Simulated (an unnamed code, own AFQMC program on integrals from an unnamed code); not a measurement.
# ScHClO (quartet): AFQMC on the coupled-cluster ladder as a fragment species, def2-SVP

Aim: compute ScHClO (quartet) with auxiliary-field quantum Monte Carlo on the same integrals as coupled cluster, and set the energies side by side.

Method: def2-SVP, frozen cores; program: unnamed code, Gaussian basis, and an in-house AFQMC program on its integrals; all values are calculated.

Plan: CCSD(T) on UHF; CCSDT(Q) on UHF; PBE (unrestricted); CCSD(T) on UHF; CCSD(T) on UHF; r2SCAN (unrestricted); PBE0 (unrestricted); PBE (unrestricted); B3LYP (unrestricted); wB97M-V (unrestricted); B2PLYP (unrestricted); r2SCAN (unrestricted); PBE0 (unrestricted); B3LYP (unrestricted); wB97M-V (unrestricted); B2PLYP (unrestricted); Phaseless AFQMC, CISD trial on UHF.

19 further runs of the same task are left out: 4 that didn't finish, 15 set aside as unsound or not needed.

### 1 The geometry

The geometry is a PBE0/def2-SVP stationary point (not a proven minimum).

4 atoms, charge 0, spin multiplicity 4.

Atoms are counted from 1 here; the program's logs count them from 0.

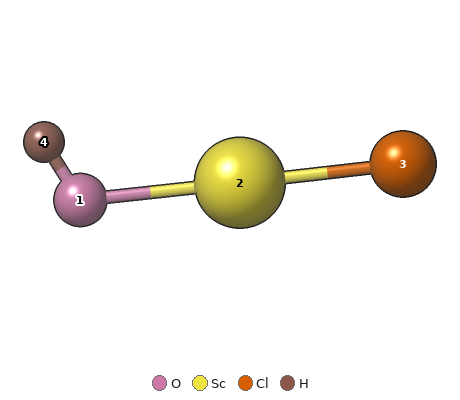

The structure; oxygen pink, scandium yellow, chlorine orange, hydrogen brown; atoms are numbered from 1 in the order of the file.

### 2 CCSD(T) on UHF

Contents of in.yaml:

```yaml
crystal:
  periodic: [false, false, false]
  atoms:
    - {symbol: O, position_ang: [1.463376, 1.927537, 0.953074]}
    - {symbol: Sc, position_ang: [2.126977, -0.253963, 0.677118]}
    - {symbol: Cl, position_ang: [2.817676, -2.485195, 0.386032]}
    - {symbol: H, position_ang: [2.132751, 2.609190, 0.727955]}
basis:
  gaussian: {orbitals: def2-SVP}
magnetization: {spin_polarized: true, initial_magnetization: 3}
correlation: {method: ccsd_t, electrons: outside_noble_gas, hamiltonian_folder: ham}
```

Run with:

```sh
$ dft run in.yaml --threads 1 --pin off --events-out ev --progress --plain --max-ram 15360MiB --backend cuda --devices 0, --max-vram 18GiB
```

Output, shortened:

```text
Functional definition: HF
  name "HF"
  cite "Fock, Z. Phys. 61, 126 (1930) doi:10.1007/BF01340294"
  parent pbe
[...]
687 factors; integrals over basis functions are off by at most 7.5e-4 eV
[...]
mean field -35222.93582604 eV, -1294.4190166436 hartree, gradient 2.6e-10 eV, S^2 3.758300; 29 other end points of the search recorded, 0 dependent functions left out
determinant -35222.93582604 eV, -1294.4190166436 hartree, with singles and doubles -35232.07091081 eV, -1294.7547248167 hartree
determinant -35222.93494170 eV, -1294.4189841445 hartree, with singles and doubles -35232.06935459 eV, -1294.7546676267 hartree
determinant -35222.60483457 eV, -1294.4068529314 hartree, with singles and doubles -35231.75086604 eV, -1294.7429633885 hartree
determinant -35222.60341115 eV, -1294.4068006216 hartree, with singles and doubles -35231.74861734 eV, -1294.7428807504 hartree
determinant -35222.39429734 eV, -1294.3991158311 hartree, with singles and doubles -35231.54713698 eV, -1294.7354764836 hartree
determinant -35222.39338575 eV, -1294.3990823305 hartree, with singles and doubles -35231.55365622 eV, -1294.7357160612 hartree
determinant -35222.13409086 eV, -1294.3895534193 hartree, with singles and doubles -35231.30350839 eV, -1294.7265232982 hartree
determinant -35220.99190954 eV, -1294.3475790300 hartree, with singles and doubles -35230.17468161 eV, -1294.6850396790 hartree
[...]
determinant -35220.20677645 eV, -1294.3187259209 hartree, with singles and doubles -35229.48513060 eV, -1294.6596991469 hartree
determinant -35220.11094622 eV, -1294.3152042249 hartree, with singles and doubles -35229.35412247 eV, -1294.6548846869 hartree
determinant -35219.69030401 eV, -1294.2997459087 hartree, with singles and doubles -35229.05873814 eV, -1294.6440295129 hartree
determinant -35222.93582604 eV, -1294.4190166436 hartree, with singles and doubles -35232.07218837 eV, -1294.7547717664 hartree
determinant -35222.93494170 eV, -1294.4189841445 hartree, with singles and doubles -35232.07061878 eV, -1294.7547140849 hartree
determinant -35222.60483457 eV, -1294.4068529314 hartree, with singles and doubles -35231.75411428 eV, -1294.7430827591 hartree
determinant -35222.60341115 eV, -1294.4068006216 hartree, with singles and doubles -35231.75188941 eV, -1294.7430009968 hartree
determinant -35222.39429734 eV, -1294.3991158311 hartree, with singles and doubles -35231.55238966 eV, -1294.7356695161 hartree
determinant -35222.39338575 eV, -1294.3990823305 hartree, with singles and doubles -35231.55859005 eV, -1294.7358973762 hartree
15 core orbitals not correlated: weight in the atoms' cores, before any rotation towards them, 0.938 or more for the frozen orbitals, at most 0.059 for the correlated occupied ones
reference -35222.93582604 eV, -1294.4190166436 hartree; 10, 7 occupied and 43, 46 virtual orbitals, 687 factors
second order -8.31814143 eV of doubles, -0.00000000 eV of singles
cycle   1  -9.13635416 eV  change    8.2e-6 eV  update   6.0e-6
perturbative correction -0.16212047 eV, -0.0059578173 hartree
Total energy: -35232.23430067 eV, -1294.7607292835 hartree
```

Run time: 7.5 s. Hardware: 1 × NVIDIA H100 80GB HBM3 with 1 thread of AMD EPYC 7R13 (Zen 3), shared host; peak host memory 1.9 GiB.

From the report: ⟨S²⟩ of the determinant 3.758 (pure quartet: 3.75); correlation -9.2985 eV; T1 0.012; largest double amplitude 0.04.

This run also writes the integrals to the folder ham.

### 3 CCSDT(Q) on UHF

Changes to in.yaml since step 2:

```diff
@@ -10,2 +10,2 @@
 magnetization: {spin_polarized: true, initial_magnetization: 3}
-correlation: {method: ccsd_t, electrons: outside_noble_gas, hamiltonian_folder: ham}
+correlation: {method: ccsdt_q, electrons: outside_noble_gas}
```

Launched as before.

Output, shortened:

```text
Functional definition: HF
  name "HF"
  cite "Fock, Z. Phys. 61, 126 (1930) doi:10.1007/BF01340294"
  parent pbe
[...]
1226 factors; integrals over basis functions are off by at most 1.1e-7 eV
[...]
mean field -35222.93594044 eV, -1294.4190208477 hartree, gradient 2.6e-10 eV, S^2 3.758300; 29 other end points of the search recorded, 0 dependent functions left out
determinant -35222.93594044 eV, -1294.4190208477 hartree, with singles and doubles -35232.07104872 eV, -1294.7547298848 hartree
determinant -35222.93505706 eV, -1294.4189883841 hartree, with singles and doubles -35232.06949334 eV, -1294.7546727260 hartree
determinant -35222.60494574 eV, -1294.4068570169 hartree, with singles and doubles -35231.75100236 eV, -1294.7429683981 hartree
determinant -35222.60352328 eV, -1294.4068047423 hartree, with singles and doubles -35231.74875502 eV, -1294.7428858100 hartree
[...]
determinant -35222.60352328 eV, -1294.4068047423 hartree, with singles and doubles -35231.75202709 eV, -1294.7430060564 hartree
determinant -35222.39442505 eV, -1294.3991205240 hartree, with singles and doubles -35231.55254135 eV, -1294.7356750907 hartree
determinant -35222.39351033 eV, -1294.3990869087 hartree, with singles and doubles -35231.55873753 eV, -1294.7359027959 hartree
15 core orbitals not correlated: weight in the atoms' cores, before any rotation towards them, 0.938 or more for the frozen orbitals, at most 0.059 for the correlated occupied ones
reference -35222.93594044 eV, -1294.4190208477 hartree; 10, 7 occupied and 43, 46 virtual orbitals, 1226 factors
second order -8.31818477 eV of doubles, -0.00000000 eV of singles
cycle   1  -8.89341640 eV  change   -5.8e-1 eV  update   6.9e-2
[...]
cycle  15  -9.31946746 eV  change    1.5e-8 eV  update   1.8e-6
perturbative correction -0.01615760 eV, -0.0005937808 hartree
Total energy: -35232.27156550 eV, -1294.7620987407 hartree
```

Wall time 22 s (1 × NVIDIA H100 80GB HBM3 with 1 thread of AMD EPYC 7R13 (Zen 3), shared host); peak host memory 1.9 GiB.

From the report: ⟨S²⟩ of the determinant 3.758 (pure quartet: 3.75); correlation -9.3356 eV; T1 0.014; largest double amplitude 0.04.

### 4 PBE (unrestricted)

Changes to in.yaml since step 3:

```diff
@@ -10,2 +10,3 @@
 magnetization: {spin_polarized: true, initial_magnetization: 3}
-correlation: {method: ccsdt_q, electrons: outside_noble_gas}
+hamiltonian: {xc: {name: PBE}}
+output: {orbitals: {seedname: orbitals}}
```

Run with:

```sh
$ dft run in.yaml --threads 1 --pin off --events-out ev --progress --plain --max-ram 5120MiB --backend cpu
```

Output, shortened:

```text
Functional definition: PBE
  name "PBE"
  cite "Perdew, Burke & Ernzerhof, Phys. Rev. Lett. 77, 3865 (1996) doi:10.1103/PhysRevLett.77.3865"
  parent pbe
[...]
778 factors; their error is unknown
[...]
mean field -35262.70251531 eV, -1295.8804155193 hartree, gradient 5.7e-6 eV, S^2 3.752368; 10 other end points of the search recorded, 0 dependent functions left out
reference -35262.70258824 eV, -1295.8804181995 hartree; 25, 22 occupied and 43, 46 virtual orbitals, 778 factors
Total energy: -35262.70258824 eV, -1295.8804181995 hartree
```

It took 40 s on 1 thread of AMD EPYC 7R13 (Zen 3), shared host; peak memory 1.9 GiB.

From the report: ⟨S²⟩ of the determinant 3.752 (pure quartet: 3.75).

### 5 CCSD(T) on UHF

Changes to in.yaml since step 4:

```diff
@@ -8,5 +8,4 @@
 basis:
-  gaussian: {orbitals: def2-SVP}
+  gaussian: {orbitals: def2-TZVPP}
 magnetization: {spin_polarized: true, initial_magnetization: 3}
-hamiltonian: {xc: {name: PBE}}
-output: {orbitals: {seedname: orbitals}}
+correlation: {method: ccsd_t, electrons: outside_noble_gas}
```

Run with:

```sh
$ dft run in.yaml --threads 1 --pin off --events-out ev --progress --plain --max-ram 15360MiB --backend cuda --devices 0, --max-vram 18GiB
```

Output, shortened:

```text
Functional definition: HF
  name "HF"
  cite "Fock, Z. Phys. 61, 126 (1930) doi:10.1007/BF01340294"
  parent pbe
[...]
963 factors; integrals over basis functions are off by at most 1.0e-3 eV
[...]
mean field -35232.58301036 eV, -1294.7735441282 hartree, gradient 1.5e-11 eV, S^2 3.759283; 24 other end points of the search recorded, 0 dependent functions left out
determinant -35232.58301036 eV, -1294.7735441282 hartree, with singles and doubles -35244.97288076 eV, -1295.2288634674 hartree
determinant -35232.58216347 eV, -1294.7735130055 hartree, with singles and doubles -35244.97122374 eV, -1295.2288025731 hartree
determinant -35232.25993582 eV, -1294.7616713577 hartree, with singles and doubles -35244.66470041 eV, -1295.2175380483 hartree
determinant -35232.03074467 eV, -1294.7532487386 hartree, with singles and doubles -35244.46057620 eV, -1295.2100366218 hartree
[...]
determinant -35232.58216347 eV, -1294.7735130055 hartree, with singles and doubles -35244.95176992 eV, -1295.2280876581 hartree
determinant -35232.25993582 eV, -1294.7616713577 hartree, with singles and doubles -35244.64504383 eV, -1295.2168156823 hartree
determinant -35232.03074467 eV, -1294.7532487386 hartree, with singles and doubles -35244.44177444 eV, -1295.2093456699 hartree
determinant -35232.02444182 eV, -1294.7530171129 hartree, with singles and doubles -35244.44512784 eV, -1295.2094689051 hartree
15 core orbitals not correlated: weight in the atoms' cores, before any rotation towards them, 0.926 or more for the frozen orbitals, at most 0.071 for the correlated occupied ones
reference -35232.58301036 eV, -1294.7735441282 hartree; 10, 7 occupied and 126, 129 virtual orbitals, 963 factors
second order -11.45003815 eV of doubles, -0.00000000 eV of singles
cycle   1  -12.37029299 eV  change    1.7e-6 eV  update   5.3e-6
perturbative correction -0.44083082 eV, -0.0162002340 hartree
Total energy: -35245.39413417 eV, -1295.2443442447 hartree
```

Wall time 24 s (1 × NVIDIA H100 80GB HBM3 with 1 thread of AMD EPYC 7R13 (Zen 3), shared host); peak host memory 1.9 GiB.

From the report: ⟨S²⟩ of the determinant 3.759 (pure quartet: 3.75); correlation -12.8111 eV; T1 0.015; largest double amplitude 0.03.

### 6 CCSD(T) on UHF

Changes to in.yaml since step 5:

```diff
@@ -8,3 +8,3 @@
 basis:
-  gaussian: {orbitals: def2-TZVPP}
+  gaussian: {orbitals: "def2-QZVPP.json"}
 magnetization: {spin_polarized: true, initial_magnetization: 3}
```

Same command.

Output, shortened:

```text
Functional definition: HF
  name "HF"
  cite "Fock, Z. Phys. 61, 126 (1930) doi:10.1007/BF01340294"
  parent pbe
[...]
1571 factors; integrals over basis functions are off by at most 6.9e-4 eV
[...]
mean field -35233.41724947 eV, -1294.8042018500 hartree, gradient 1.8e-10 eV, S^2 3.759824; 20 other end points of the search recorded, 0 dependent functions left out
determinant -35233.41724947 eV, -1294.8042018500 hartree, with singles and doubles -35246.88655416 eV, -1295.2991896677 hartree
determinant -35233.41639083 eV, -1294.8041702957 hartree, with singles and doubles -35246.88406867 eV, -1295.2990983274 hartree
determinant -35233.09571811 eV, -1294.7923857904 hartree, with singles and doubles -35246.57654525 eV, -1295.2877970503 hartree
determinant -35232.87043844 eV, -1294.7841069152 hartree, with singles and doubles -35246.38706519 eV, -1295.2808337866 hartree
[...]
determinant -35233.41639083 eV, -1294.8041702957 hartree, with singles and doubles -35246.76798307 eV, -1295.2948322605 hartree
determinant -35233.09571811 eV, -1294.7923857904 hartree, with singles and doubles -35246.46281813 eV, -1295.2836176556 hartree
determinant -35232.87043844 eV, -1294.7841069152 hartree, with singles and doubles -35246.27052173 eV, -1295.2765508933 hartree
determinant -35232.86400209 eV, -1294.7838703837 hartree, with singles and doubles -35246.27454863 eV, -1295.2766988790 hartree
15 core orbitals not correlated: weight in the atoms' cores, before any rotation towards them, 0.924 or more for the frozen orbitals, at most 0.073 for the correlated occupied ones
reference -35233.41724947 eV, -1294.8042018500 hartree; 10, 7 occupied and 225, 228 virtual orbitals, 1571 factors
second order -12.52035991 eV of doubles, -0.00000000 eV of singles
cycle   1  -13.35217261 eV  change    2.4e-6 eV  update   4.8e-6
perturbative correction -0.52146361 eV, -0.0191634341 hartree
Total energy: -35247.29088569 eV, -1295.3140485773 hartree
```

Wall time 66 s (1 × NVIDIA H100 80GB HBM3 with 1 thread of AMD EPYC 7R13 (Zen 3), shared host); peak host memory 1.9 GiB.

From the report: ⟨S²⟩ of the determinant 3.760 (pure quartet: 3.75); correlation -13.8736 eV; T1 0.014; largest double amplitude 0.02.

### 7 r2SCAN (unrestricted)

Changes to in.yaml since step 6:

```diff
@@ -8,4 +8,4 @@
 basis:
-  gaussian: {orbitals: "def2-QZVPP.json"}
+  gaussian: {orbitals: def2-SVP}
 magnetization: {spin_polarized: true, initial_magnetization: 3}
-correlation: {method: ccsd_t, electrons: outside_noble_gas}
+hamiltonian: {xc: {name: r2SCAN}}
```

Run with:

```sh
$ dft run in.yaml --threads 1 --pin off --events-out ev --progress --plain --max-ram 5120MiB --backend cpu
```

Output, shortened:

```text
Functional definition: r2SCAN
  name "r2SCAN"
  cite "Furness, Kaplan, Ning, Perdew & Sun, J. Phys. Chem. Lett. 11, 8208 (2020) doi:10.1021/acs.jpclett.0c02405"
  cite "Furness, Kaplan, Ning, Perdew & Sun, J. Phys. Chem. Lett. 11, 9248 (2020) doi:10.1021/acs.jpclett.0c03077"
  parent r2scan
[...]
778 factors; their error is unknown
[...]
mean field -35273.49721096 eV, -1296.2771132677 hartree, gradient 8.5e-6 eV, S^2 3.754966; 10 other end points of the search recorded, 0 dependent functions left out
reference -35273.49726000 eV, -1296.2771150697 hartree; 25, 22 occupied and 43, 46 virtual orbitals, 778 factors
Total energy: -35273.49726000 eV, -1296.2771150697 hartree
```

It took 1.8 min on 1 thread of AMD EPYC 7R13 (Zen 3), shared host; peak memory 1.9 GiB.

From the report: ⟨S²⟩ of the determinant 3.755 (pure quartet: 3.75).

### 8 PBE0 (unrestricted)

Changes to in.yaml since step 7:

```diff
@@ -10,2 +10,3 @@
 magnetization: {spin_polarized: true, initial_magnetization: 3}
-hamiltonian: {xc: {name: r2SCAN}}
+hamiltonian: {xc: {name: PBE0}}
+output: {orbitals: {seedname: orbitals}}
```

Launched as before.

Output, shortened:

```text
Functional definition: PBE0
  name "PBE0"
  cite "Adamo & Barone, J. Chem. Phys. 110, 6158 (1999) doi:10.1063/1.478522"
  cite "Perdew, Burke & Ernzerhof, Phys. Rev. Lett. 77, 3865 (1996) doi:10.1103/PhysRevLett.77.3865"
  parent pbe
[...]
687 factors; integrals over basis functions are off by at most 7.5e-4 eV
[...]
mean field -35264.46398030 eV, -1295.9451481637 hartree, gradient 3.4e-6 eV, S^2 3.754732; 9 other end points of the search recorded, 0 dependent functions left out
reference -35264.46403576 eV, -1295.9451502021 hartree; 25, 22 occupied and 43, 46 virtual orbitals, 687 factors
Total energy: -35264.46403576 eV, -1295.9451502021 hartree
```

Run time: 26 s. Hardware: 1 thread of AMD EPYC 7R13 (Zen 3), shared host; peak memory 1.9 GiB.

From the report: ⟨S²⟩ of the determinant 3.755 (pure quartet: 3.75).

### 9 PBE (unrestricted)

Changes to in.yaml since step 8:

```diff
@@ -8,5 +8,5 @@
 basis:
-  gaussian: {orbitals: def2-SVP}
+  gaussian: {orbitals: def2-TZVP}
 magnetization: {spin_polarized: true, initial_magnetization: 3}
-hamiltonian: {xc: {name: PBE0}}
+hamiltonian: {xc: {name: PBE}}
 output: {orbitals: {seedname: orbitals}}
```

Launched as before.

Output, shortened:

```text
Functional definition: PBE
  name "PBE"
  cite "Perdew, Burke & Ernzerhof, Phys. Rev. Lett. 77, 3865 (1996) doi:10.1103/PhysRevLett.77.3865"
  parent pbe
[...]
899 factors; their error is unknown
[...]
mean field -35272.39408033 eV, -1296.2365739646 hartree, gradient 9.3e-6 eV, S^2 3.753151; 10 other end points of the search recorded, 0 dependent functions left out
reference -35272.39413641 eV, -1296.2365760256 hartree; 25, 22 occupied and 94, 97 virtual orbitals, 899 factors
Total energy: -35272.39413641 eV, -1296.2365760256 hartree
```

It took 71 s on 1 thread of AMD EPYC 7R13 (Zen 3), shared host; peak memory 1.9 GiB.

From the report: ⟨S²⟩ of the determinant 3.753 (pure quartet: 3.75).

### 10 B3LYP (unrestricted)

Changes to in.yaml since step 9:

```diff
@@ -8,5 +8,4 @@
 basis:
-  gaussian: {orbitals: def2-TZVP}
+  gaussian: {orbitals: def2-SVP}
 magnetization: {spin_polarized: true, initial_magnetization: 3}
-hamiltonian: {xc: {name: PBE}}
-output: {orbitals: {seedname: orbitals}}
+hamiltonian: {xc: {name: B3LYP}}
```

The command is unchanged.

Output, shortened:

```text
Functional definition: B3LYP
  name "B3LYP"
  cite "Stephens, Devlin, Chabalowski & Frisch, J. Phys. Chem. 98, 11623 (1994) doi:10.1021/j100096a001"
  cite "Becke, Phys. Rev. A 38, 3098 (1988) doi:10.1103/PhysRevA.38.3098"
  cite "Lee, Yang & Parr, Phys. Rev. B 37, 785 (1988) doi:10.1103/PhysRevB.37.785"
  cite "Vosko, Wilk & Nusair, Can. J. Phys. 58, 1200 (1980) doi:10.1139/p80-159"
[...]
687 factors; integrals over basis functions are off by at most 7.5e-4 eV
[...]
mean field -35276.81859502 eV, -1296.3991718806 hartree, gradient 4.4e-6 eV, S^2 3.755045; 9 other end points of the search recorded, 0 dependent functions left out
reference -35276.81885660 eV, -1296.3991814933 hartree; 25, 22 occupied and 43, 46 virtual orbitals, 687 factors
Total energy: -35276.81885660 eV, -1296.3991814933 hartree
```

Run time: 30 s. Hardware: 1 thread of AMD EPYC 7R13 (Zen 3), shared host; peak memory 1.9 GiB.

From the report: ⟨S²⟩ of the determinant 3.755 (pure quartet: 3.75).

### 11 wB97M-V (unrestricted)

Changes to in.yaml since step 10:

```diff
@@ -10,2 +10,3 @@
 magnetization: {spin_polarized: true, initial_magnetization: 3}
-hamiltonian: {xc: {name: B3LYP}}
+hamiltonian: {xc: {name: wB97M-V}}
+output: {orbitals: {seedname: orbitals}}
```

The command is unchanged.

Output, shortened:

```text
Functional definition: wB97M-V
  name "wB97M-V"
  cite "Mardirossian & Head-Gordon, J. Chem. Phys. 144, 214110 (2016) doi:10.1063/1.4952647"
  cite "Becke, J. Chem. Phys. 107, 8554 (1997) doi:10.1063/1.475007"
  cite "Vydrov & Van Voorhis, J. Chem. Phys. 133, 244103 (2010) doi:10.1063/1.3521275"
  # Of w^i u^j: cxij and so on, Table III.
[...]
  gx(w, u) = 1 - cx + cx01*u + cx10*w
  gss(w, u) = css00 + css04*u^4 + css10*w + css20*w^2 + css43*w^4*u^3
  gos(w, u) = cos00 + cos10*w + (cos20 + cos21*u)*w^2 + (cos60 + cos61*u)*w^6
[...]
      + integral(e_c_pw_mod_opposite_spin*gos(b97_w_opposite, b97_u_opposite)) + vv10(b, c)
687 factors; integrals over basis functions are off by at most 7.5e-4 eV
142 factors; integrals over basis functions are off by at most 4.3e-5 eV
[...]
mean field -35273.25235932 eV, -1296.2681151358 hartree, gradient 7.6e-6 eV, S^2 3.753344; 6 other end points of the search recorded, 0 dependent functions left out
reference -35273.25242466 eV, -1296.2681175372 hartree; 25, 22 occupied and 43, 46 virtual orbitals, 687 factors
Total energy: -35273.25242466 eV, -1296.2681175372 hartree
```

It took 1.8 min on 1 thread of AMD EPYC 7R13 (Zen 3), shared host; peak memory 1.9 GiB.

From the report: ⟨S²⟩ of the determinant 3.753 (pure quartet: 3.75).

### 12 B2PLYP (unrestricted)

Changes to in.yaml since step 11:

```diff
@@ -10,3 +10,3 @@
 magnetization: {spin_polarized: true, initial_magnetization: 3}
-hamiltonian: {xc: {name: wB97M-V}}
-output: {orbitals: {seedname: orbitals}}
+hamiltonian: {xc: {name: B2PLYP}}
+correlation: {electrons: outside_noble_gas}
```

Launched as before.

Output, shortened:

```text
Functional definition: B2PLYP
  name "B2PLYP"
  cite "Grimme, J. Chem. Phys. 124, 034108 (2006) doi:10.1063/1.2148954"
  cite "Becke, Phys. Rev. A 38, 3098 (1988) doi:10.1103/PhysRevA.38.3098"
  cite "Lee, Yang & Parr, Phys. Rev. B 37, 785 (1988) doi:10.1103/PhysRevB.37.785"
[...]
687 factors; integrals over basis functions are off by at most 7.5e-4 eV
[...]
mean field -35260.91737105 eV, -1295.8148126779 hartree, gradient 2.2e-6 eV, S^2 3.754752; 7 other end points of the search recorded, 0 dependent functions left out
15 core orbitals not correlated: weight in the atoms' cores, before any rotation towards them, 0.978 or more for the frozen orbitals, at most 0.020 for the correlated occupied ones
reference -35260.91753140 eV, -1295.8148185705 hartree; 10, 7 occupied and 43, 46 virtual orbitals, 687 factors
second order -10.15772624 eV of doubles, -0.00000000 eV of singles
Total energy: -35263.66011748 eV, -1295.9156067501 hartree
```

It took 26 s on 1 thread of AMD EPYC 7R13 (Zen 3), shared host; peak memory 1.9 GiB.

From the report: ⟨S²⟩ of the determinant 3.755 (pure quartet: 3.75).

(Continued in part 2 of 2.)
